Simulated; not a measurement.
CH5BN2Si: molecular dynamics

The run: molecular dynamics of CH5BN2Si. Method and program: RKS BLYP/def2-SVP.

The geometry comes from this level: PBE0-D4/def2-TZVP. Figures and captions count atoms from 1; the log counts them from 0 in places.

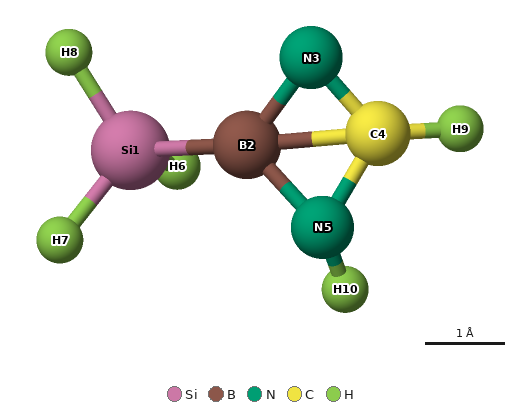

Fig. 1: The starting structure (ball-and-stick view, seen at an oblique angle; atoms are numbered from 1 in the order of the input). Bond lengths as drawn: B–C 1.72 Å, B–N 1.46 to 1.50 Å, B–Si 2.01 Å, C–H 1.09 Å, C–N 1.30 to 1.40 Å, H–N 1.02 Å and H–Si 1.48 to 1.49 Å.

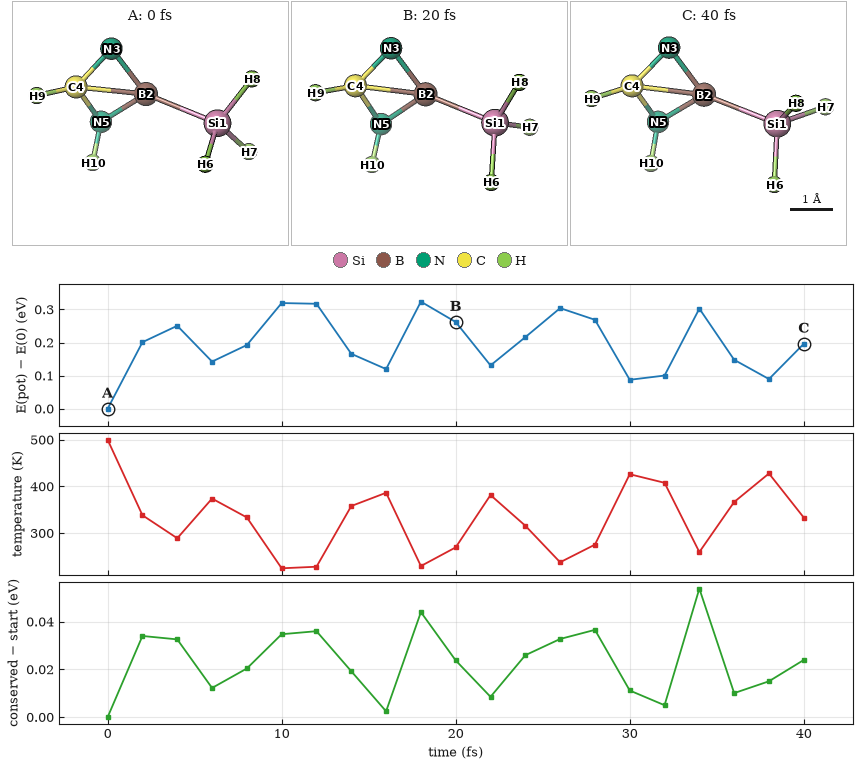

Fig. 2: Frames of the molecular dynamics (ball-and-stick, seen at a tilt) above the curves, on which the letters mark them. The trajectory kept here has 21 frames over 40 fs. The temperature starts at 500 K, ranges from 225 to 500 K and averages 337 K over the second half. The potential energy ends 0.196 eV above its first value. The conserved quantity stays within 0.054 eV. After an unweighted best fit of the last frame on the first, the root-mean-square displacement is 0.46 Å.

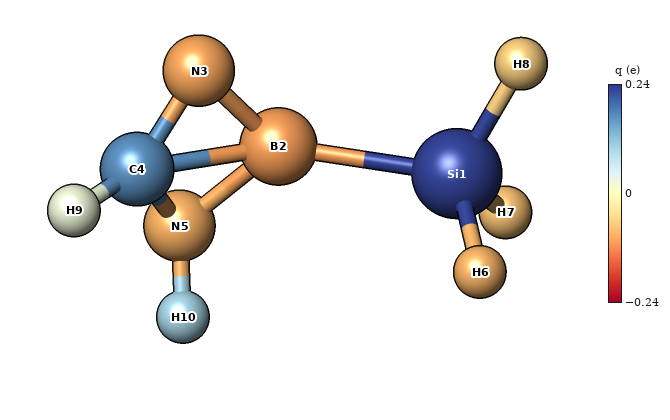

Fig. 3: Mulliken charges, as the colour of each atom (ball-and-stick view, seen at a tilt; atoms are numbered from 1 in the order of the input). By element: Si +0.23, B −0.10, N −0.10 to −0.09, C +0.17 and H −0.09 to +0.10 e.

The input and output of the run follow.

Input:
```yaml
crystal:
  periodic: [false, false, false]
  atoms:
    - {symbol: Si, position_ang: [-1.050472, -1.278986, -0.532607]}
    - {symbol: B, position_ang: [0.488422, -0.209741, 0.199499]}
    - {symbol: N, position_ang: [0.897594, 0.060273, 1.577887]}
    - {symbol: C, position_ang: [1.065661, 1.206297, 0.982950]}
    - {symbol: N, position_ang: [1.244424, 0.949511, -0.382642]}
    - {symbol: H, position_ang: [-2.242497, -0.388219, -0.617582]}
    - {symbol: H, position_ang: [-0.747230, -1.767037, -1.905643]}
    - {symbol: H, position_ang: [-1.373840, -2.437160, 0.337646]}
    - {symbol: H, position_ang: [0.937386, 2.208832, 1.402740]}
    - {symbol: H, position_ang: [0.863651, 1.605031, -1.059347]}
basis:
  gaussian: {orbitals: def2-SVP}
hamiltonian: {xc: {name: BLYP}}
md: {timestep: 2 fs, n_steps: 20, ensemble: nve, temperature: 500, initial_velocities: maxwell_boltzmann, seed: 910}
```

Launched with:
```bash
dft run in.yaml --threads 2 --pin off --events-out ev --progress --plain --max-ram 4352MiB
```

Log:
```
Functional definition: BLYP
  name "BLYP"
  cite "Becke, Phys. Rev. A 38, 3098 (1988) doi:10.1103/PhysRevA.38.3098"
  cite "Lee, Yang & Parr, Phys. Rev. B 37, 785 (1988) doi:10.1103/PhysRevB.37.785"
  parameter beta = 0.0042
  parameter a = 0.04918
  parameter b = 0.132
  parameter c = 0.2533
  parameter d = 0.349
  exchange = b88_x(beta = beta)
  correlation = lyp_c(a = a, b = b, c = c, d = d)
1142 factors; their error is unknown
mean field evaluation 1: about -12634.0677 eV, gradient 6.4e1 eV
mean field evaluation 2: about -12578.4326 eV, gradient 1.4e2 eV
mean field evaluation 4: about -12642.6760 eV, gradient 1.6e1 eV
mean field evaluation 8: about -12643.3086 eV, gradient 2.0e-1 eV
mean field evaluation 16: about -12643.2210 eV, gradient 2.9e-3 eV
mean field -12643.22101856 eV, -464.6298025492 hartree, gradient 2.5e-5 eV, S^2 0.000000; 0 other end points of the search recorded, 0 dependent functions left out
the calculation of the forces begins
reference -12643.22136020 eV, -464.6298151043 hartree; 22, 22 occupied and 77, 77 virtual orbitals, 1142 factors
md step     0: t =     0.00 fs  T =   500.0 K  F+E_penalty+E_count = -12643.22101856 eV  E_kin = 0.517040 eV  conserved = -12642.70397857 eV  (30 SCF iters)
these checks for a lower state are left out or cut short: starts, cluster_reference, orbital_swaps, neighbouring_geometries, increment
1142 factors; their error is unknown
mean field -12643.01987321 eV, -464.6224105937 hartree, gradient 1.1e-5 eV, S^2 0.000000; 0 other end points of the search recorded, 0 dependent functions left out
[... from here on the field's lines of each further geometry are left out, up to the last ...]
md step     1: t =     2.00 fs  T =   338.4 K  F+E_penalty+E_count = -12643.01987321 eV  E_kin = 0.349917 eV  conserved = -12642.66995633 eV  (32 SCF iters)
md step     2: t =     4.00 fs  T =   289.1 K  F+E_penalty+E_count = -12642.97032538 eV  E_kin = 0.298939 eV  conserved = -12642.67138665 eV  (32 SCF iters)
md step     3: t =     6.00 fs  T =   374.1 K  F+E_penalty+E_count = -12643.07857149 eV  E_kin = 0.386830 eV  conserved = -12642.69174137 eV  (32 SCF iters)
md step     4: t =     8.00 fs  T =   333.6 K  F+E_penalty+E_count = -12643.02856842 eV  E_kin = 0.344994 eV  conserved = -12642.68357485 eV  (32 SCF iters)
md step     5: t =    10.00 fs  T =   224.7 K  F+E_penalty+E_count = -12642.90161934 eV  E_kin = 0.232398 eV  conserved = -12642.66922115 eV  (32 SCF iters)
md step     6: t =    12.00 fs  T =   228.1 K  F+E_penalty+E_count = -12642.90382102 eV  E_kin = 0.235867 eV  conserved = -12642.66795430 eV  (32 SCF iters)
md step     7: t =    14.00 fs  T =   358.1 K  F+E_penalty+E_count = -12643.05504743 eV  E_kin = 0.370301 eV  conserved = -12642.68474622 eV  (32 SCF iters)
md step     8: t =    16.00 fs  T =   386.5 K  F+E_penalty+E_count = -12643.10119929 eV  E_kin = 0.399676 eV  conserved = -12642.70152352 eV  (31 SCF iters)
md step     9: t =    18.00 fs  T =   229.6 K  F+E_penalty+E_count = -12642.89734239 eV  E_kin = 0.237376 eV  conserved = -12642.65996623 eV  (32 SCF iters)
md step    10: t =    20.00 fs  T =   269.6 K  F+E_penalty+E_count = -12642.95896800 eV  E_kin = 0.278762 eV  conserved = -12642.68020648 eV  (31 SCF iters)
md step    11: t =    22.00 fs  T =   381.6 K  F+E_penalty+E_count = -12643.09009499 eV  E_kin = 0.394637 eV  conserved = -12642.69545849 eV  (32 SCF iters)
md step    12: t =    24.00 fs  T =   315.9 K  F+E_penalty+E_count = -12643.00469833 eV  E_kin = 0.326677 eV  conserved = -12642.67802170 eV  (32 SCF iters)
md step    13: t =    26.00 fs  T =   237.7 K  F+E_penalty+E_count = -12642.91696933 eV  E_kin = 0.245755 eV  conserved = -12642.67121391 eV  (32 SCF iters)
md step    14: t =    28.00 fs  T =   275.4 K  F+E_penalty+E_count = -12642.95220914 eV  E_kin = 0.284816 eV  conserved = -12642.66739310 eV  (32 SCF iters)
md step    15: t =    30.00 fs  T =   426.3 K  F+E_penalty+E_count = -12643.13359765 eV  E_kin = 0.440789 eV  conserved = -12642.69280839 eV  (32 SCF iters)
md step    16: t =    32.00 fs  T =   407.9 K  F+E_penalty+E_count = -12643.12073130 eV  E_kin = 0.421750 eV  conserved = -12642.69898089 eV  (31 SCF iters)
md step    17: t =    34.00 fs  T =   259.5 K  F+E_penalty+E_count = -12642.91850365 eV  E_kin = 0.268382 eV  conserved = -12642.65012165 eV  (32 SCF iters)
md step    18: t =    36.00 fs  T =   366.7 K  F+E_penalty+E_count = -12643.07313523 eV  E_kin = 0.379235 eV  conserved = -12642.69390053 eV  (52 SCF iters)
md step    19: t =    38.00 fs  T =   427.8 K  F+E_penalty+E_count = -12643.13133935 eV  E_kin = 0.442395 eV  conserved = -12642.68894426 eV  (32 SCF iters)
the calculation of the forces begins
reference -12643.02513593 eV, -464.6226039951 hartree; 22, 22 occupied and 77, 77 virtual orbitals, 1142 factors
1142 factors; their error is unknown
mean field evaluation 192: about -12643.0248 eV, gradient 1.1e-5 eV
mean field -12643.02478832 eV, -464.6225912208 hartree, gradient 1.1e-5 eV, S^2 0.000000; 1 other end points of the search recorded, 0 dependent functions left out
the calculation of the forces begins
reference -12643.02513593 eV, -464.6226039951 hartree; 22, 22 occupied and 77, 77 virtual orbitals, 1142 factors
md step    20: t =    40.00 fs  T =   333.4 K  F+E_penalty+E_count = -12643.02478832 eV  E_kin = 0.344780 eV  conserved = -12642.68000796 eV  (54 SCF iters)
Total energy: -12643.02513593 eV, -464.6226039951 hartree
Atom 0 at    -1.081973    -1.302460    -0.543339 Å, force     0.718887    -1.397478    -0.609260 eV/Å
Atom 1 at     0.471161    -0.189124     0.177553 Å, force     0.455165     0.292493     0.368127 eV/Å
Atom 2 at     1.010408     0.001625     1.553273 Å, force    -0.293281     0.377806     0.495212 eV/Å
Atom 3 at     1.102585     1.222988     1.047572 Å, force    -0.152710    -0.308957    -0.877761 eV/Å
Atom 4 at     1.186684     1.037289    -0.368763 Å, force    -0.236467    -0.330866    -0.288786 eV/Å
Atom 5 at    -1.874752    -0.480498    -1.499584 Å, force    -0.059751     0.067405    -0.300947 eV/Å
Atom 6 at    -0.444572    -2.617220    -1.325483 Å, force    -0.712506     1.474485     0.790066 eV/Å
Atom 7 at    -2.077176    -1.820051     0.461044 Å, force     0.224177     0.032785     0.070196 eV/Å
Atom 8 at     0.969376     2.267771     1.439722 Å, force     0.085068    -0.499457     0.427764 eV/Å
Atom 9 at     0.722117     1.700725    -1.004366 Å, force    -0.028583     0.291784    -0.074610 eV/Å
Dipole moment:    -0.162556     0.546170    -0.275170 e Å
```

Trajectory as extended XYZ (Å, eV, eV/Å), 10 of the 21 frames kept, from step=0 to step=20:
```
10
Properties=species:S:1:pos:R:3:forces:R:3 step=0 time_fs=0.0 energy=-12643.22102 temperature=500.0
Si   -1.0505   -1.2790   -0.5326    0.0774   0.0332   0.0367
B     0.4884   -0.2097    0.1995   -0.1624  -0.4885  -0.2472
N     0.8976    0.0603    1.5779   -0.0589  -0.9259   1.0517
C     1.0657    1.2063    0.9829    0.2547   0.5868   0.1045
N     1.2444    0.9495   -0.3826    0.5002  -0.1408  -0.5140
H    -2.2425   -0.3882   -0.6176   -0.2418   0.1355  -0.0288
H    -0.7472   -1.7670   -1.9056    0.0271  -0.0946  -0.2485
H    -1.3738   -2.4372    0.3376   -0.0839  -0.2131   0.1422
H     0.9374    2.2088    1.4027   -0.0896   0.6365   0.2309
H     0.8637    1.6050   -1.0593   -0.2228   0.4708  -0.5276
10
Properties=species:S:1:pos:R:3:forces:R:3 step=2 time_fs=4.0 energy=-12642.97033 temperature=289.1
Si   -1.0334   -1.2665   -0.5308   -1.9483   0.9727   2.1928
B     0.4875   -0.2030    0.2047   -0.7400  -0.9747  -0.3154
N     0.8896    0.0316    1.5695    0.3949   0.3105   0.9500
C     1.0745    1.2041    0.9659   -0.0892   0.5400   1.5474
N     1.2206    0.9482   -0.3738    0.6408   0.8336  -2.2029
H    -2.3323   -0.3789   -0.7099    0.9333  -0.4981   0.0311
H    -0.6951   -1.8473   -1.7380    0.5810  -0.9825  -2.4274
H    -1.4464   -2.3984    0.3841    0.0984   0.1794  -0.0203
H     0.9553    2.2401    1.3730   -0.0606  -0.1818   0.1017
H     0.8259    1.6284   -1.0573    0.1898  -0.1991   0.1428
10
Properties=species:S:1:pos:R:3:forces:R:3 step=4 time_fs=8.0 energy=-12643.02857 temperature=333.6
Si   -1.0256   -1.2503   -0.5198   -0.9291  -1.5734  -1.2282
B     0.4770   -0.2092    0.2055   -0.3442  -0.4244  -0.2106
N     0.8857    0.0061    1.5711    0.6148   1.2934   0.3255
C     1.0824    1.2076    0.9669   -0.3075  -0.3152   1.2998
N     1.2040    0.9545   -0.3865    0.6452   0.4948  -1.2269
H    -2.2949   -0.4354   -0.7990    0.5045  -0.0675  -0.0799
H    -0.5774   -2.0364   -1.8629   -0.4354   0.8444   1.1108
H    -1.5046   -2.3364    0.4284    0.2044   0.2074  -0.1071
H     0.9633    2.2544    1.3629   -0.0329  -0.4279   0.1498
H     0.8067    1.6392   -1.0523    0.0803  -0.0316  -0.0332
10
Properties=species:S:1:pos:R:3:forces:R:3 step=7 time_fs=14.0 energy=-12643.05505 temperature=358.1
Si   -1.0210   -1.2434   -0.5149   -0.1695  -2.0127  -1.2267
B     0.4561   -0.2247    0.2017    0.6520   0.9202  -0.0345
N     0.8925   -0.0052    1.5783    0.5808   1.2339  -0.3956
C     1.0873    1.1982    0.9921   -0.3791  -0.7872  -0.2809
N     1.1926    0.9697   -0.4221   -0.0384   0.3153   0.4735
H    -2.1772   -0.4847   -0.9785   -0.5368   0.6445  -0.2926
H    -0.5182   -2.0918   -1.7611   -0.3225   0.6289   0.8479
H    -1.5452   -2.2089    0.4820   -0.0755  -0.2421   0.2139
H     0.9609    2.2226    1.4155    0.0231  -0.1441   0.1438
H     0.7776    1.6805   -1.0834    0.2659  -0.5567   0.5514
10
Properties=species:S:1:pos:R:3:forces:R:3 step=9 time_fs=18.0 energy=-12642.89734 temperature=229.6
Si   -1.0200   -1.2520   -0.5195   -2.7114   1.1076   1.5768
B     0.4518   -0.2215    0.1981    0.7475   1.1457  -0.1585
N     0.9050    0.0044    1.5788    0.3968   0.0329  -0.2121
C     1.0849    1.1777    1.0063   -0.1993   0.8105  -0.5322
N     1.1877    0.9803   -0.4378    0.2279  -0.7531   1.8072
H    -2.1808   -0.4096   -1.1456    0.6535  -0.3268   0.4485
H    -0.5350   -2.0162   -1.5396    1.1040  -1.8501  -2.4121
H    -1.5771   -2.1562    0.5464   -0.1067   0.0307  -0.0962
H     0.9591    2.1944    1.4888    0.1115  -0.4161  -0.2909
H     0.7724    1.6723   -1.0691   -0.2238   0.2186  -0.1305
10
Properties=species:S:1:pos:R:3:forces:R:3 step=11 time_fs=22.0 energy=-12643.09009 temperature=381.6
Si   -1.0318   -1.2571   -0.5185   -1.0157  -0.4470  -0.6745
B     0.4577   -0.2028    0.1922    0.3332   0.4680  -0.3499
N     0.9219    0.0143    1.5771    0.1940  -1.2331   0.1290
C     1.0803    1.1661    1.0134    0.2653   1.0033  -0.9012
N     1.1848    0.9840   -0.4351    0.0046  -0.1893   1.2458
H    -2.0986   -0.3760   -1.2515    0.5270  -0.5103   0.5273
H    -0.4264   -2.1534   -1.5915   -0.2141   0.0663   0.2070
H    -1.6249   -2.1011    0.5964   -0.0822   0.1421  -0.3800
H     0.9714    2.1232    1.5278   -0.0297   0.8656   0.0261
H     0.7413    1.6831   -1.0622    0.0176  -0.1656   0.1703
10
Properties=species:S:1:pos:R:3:forces:R:3 step=13 time_fs=26.0 energy=-12642.91697 temperature=237.7
Si   -1.0492   -1.2640   -0.5198    1.4678  -1.6961  -1.1010
B     0.4681   -0.1778    0.1816   -0.2517  -0.6910  -0.1346
N     0.9410    0.0117    1.5765    0.0944  -0.9881  -0.0371
C     1.0787    1.1687    1.0108    0.3674   1.7783   0.4222
N     1.1825    0.9852   -0.4186    0.0076   0.5657   0.2655
H    -1.9480   -0.4092   -1.2868   -0.7099   0.3450  -0.3355
H    -0.3347   -2.3046   -1.6464   -0.9636   1.1262   1.3887
H    -1.6873   -2.0280    0.5940   -0.2285  -0.0982  -0.1397
H     0.9822    2.1513    1.5560    0.0083  -0.0677  -0.5437
H     0.7083    1.6789   -1.0387    0.2081  -0.2741   0.2151
10
Properties=species:S:1:pos:R:3:forces:R:3 step=16 time_fs=32.0 energy=-12643.12073 temperature=407.9
Si   -1.0616   -1.2890   -0.5319   -0.3155   1.3889   0.4137
B     0.4764   -0.1611    0.1656   -0.4994  -1.2657   0.7608
N     0.9715   -0.0064    1.5728   -0.0036   0.9821  -0.5430
C     1.0849    1.2047    1.0178    0.2848  -1.1849   0.5474
N     1.1827    0.9954   -0.3867   -0.0298   1.2604  -1.0456
H    -1.9035   -0.3772   -1.4228   -0.0355  -0.3310   0.2616
H    -0.4413   -2.2582   -1.3874    0.4248  -1.0588  -0.8055
H    -1.8471   -1.9464    0.5592   -0.1032   0.0083  -0.0727
H     0.9943    2.1977    1.4750   -0.1399   0.4548   0.2654
H     0.6745    1.6692   -1.0110    0.4173  -0.2542   0.2180
10
Properties=species:S:1:pos:R:3:forces:R:3 step=18 time_fs=36.0 energy=-12643.07314 temperature=366.7
Si   -1.0690   -1.3002   -0.5388   -1.1669   1.8232   0.4417
B     0.4738   -0.1714    0.1663    0.0055  -0.5303   0.7728
N     0.9918   -0.0086    1.5638   -0.1617   1.1831  -0.1640
C     1.0937    1.2191    1.0325   -0.0017  -0.7920   0.0755
N     1.1850    1.0144   -0.3738   -0.0604   0.3795  -0.7470
H    -1.9193   -0.3810   -1.4999    0.4585  -0.6992   0.5817
H    -0.4816   -2.3542   -1.2886    0.5617  -1.2484  -0.9537
H    -1.9785   -1.8971    0.5252    0.2384   0.2080  -0.2286
H     0.9829    2.2655    1.4333   -0.0089  -0.5256   0.2930
H     0.6888    1.6691   -1.0014    0.1355   0.2018  -0.0712
10
Properties=species:S:1:pos:R:3:forces:R:3 step=20 time_fs=40.0 energy=-12643.02479 temperature=333.4
Si   -1.0820   -1.3025   -0.5433    0.7189  -1.3975  -0.6093
B     0.4712   -0.1891    0.1776    0.4552   0.2925   0.3681
N     1.0104    0.0016    1.5533   -0.2933   0.3778   0.4952
C     1.1026    1.2230    1.0476   -0.1527  -0.3090  -0.8778
N     1.1867    1.0373   -0.3688   -0.2365  -0.3309  -0.2888
H    -1.8748   -0.4805   -1.4996   -0.0598   0.0674  -0.3009
H    -0.4446   -2.6172   -1.3255   -0.7125   1.4745   0.7901
H    -2.0772   -1.8201    0.4610    0.2242   0.0328   0.0702
H     0.9694    2.2678    1.4397    0.0851  -0.4995   0.4278
H     0.7221    1.7007   -1.0044   -0.0286   0.2918  -0.0746
```

Summary:

- outcome: finished
- mean temperature over the second half: 337 K
- trajectory: 20 steps, 40 fs
- ensemble: nve
- temperature in the input: 500 K
- time step: 2 fs
- potential energy (last step): −12643.0251 eV
- SCF solution under orbital rotations (last step): stable
- largest force (length of the vector) (last step): 1.818 eV/Å
- dipole moment (last step): 3.04 D
- hardware: 2 threads of Arm Neoverse V1, 23 GiB of memory available, shared host
- wall time: 40 s (CPU time 77 s)
- peak memory: 0.44 GiB

Notes:

So short a trajectory is not equilibrated.
